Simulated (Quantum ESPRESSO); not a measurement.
# How the atoms sit in Cu₂HgGeSe₄

Cu₂HgGeSe₄ (space group I4̄2m, No. 121), a = 5.748 Å and c = 11.002 Å. Cell and atoms were relaxed with PBEsol in Quantum ESPRESSO.

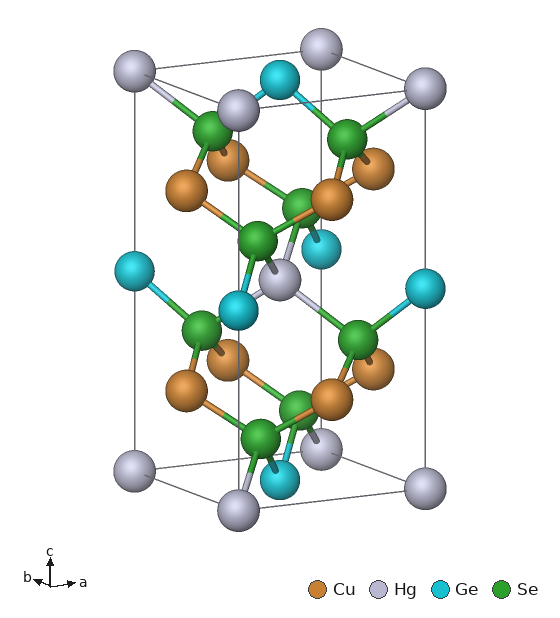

An atom on a face belongs half to this cell, one on an edge a quarter and one at a corner an eighth, since the neighbouring cells share it. That gives:

| element | place | drawn | share of each | atoms |
| --- | --- | --- | --- | --- |
| Cu | on a face | 8 | 1/2 | 4 |
| Hg | at a corner | 8 | 1/8 | 1 |
| Hg | inside | 1 | 1 | 1 |
| Ge | on an edge | 4 | 1/4 | 1 |
| Ge | on a face | 2 | 1/2 | 1 |
| Se | inside | 8 | 1 | 8 |

So the cell holds 4 Cu, 2 Hg, 2 Ge and 8 Se, which is two formula units of Cu₂HgGeSe₄.

Its volume is 363.47 Å³ and the atoms in it weigh 1432.40 u, so the density is 1432.40 × 1.6605 / 363.47 = 6.54 g/cm³.

The run says nothing on whether this crystal structure is the stable one.

The run (Quantum ESPRESSO's pw.x, cell relaxation, PBEsol, Cu2HgGeSe4, 8 atoms, k-mesh 6×6×6, cutoff 612.3 eV) took 18 min on 4 MPI ranks of Arm Neoverse V1, shared host.

[This study's Quantum ESPRESSO runs used version 7.5.]
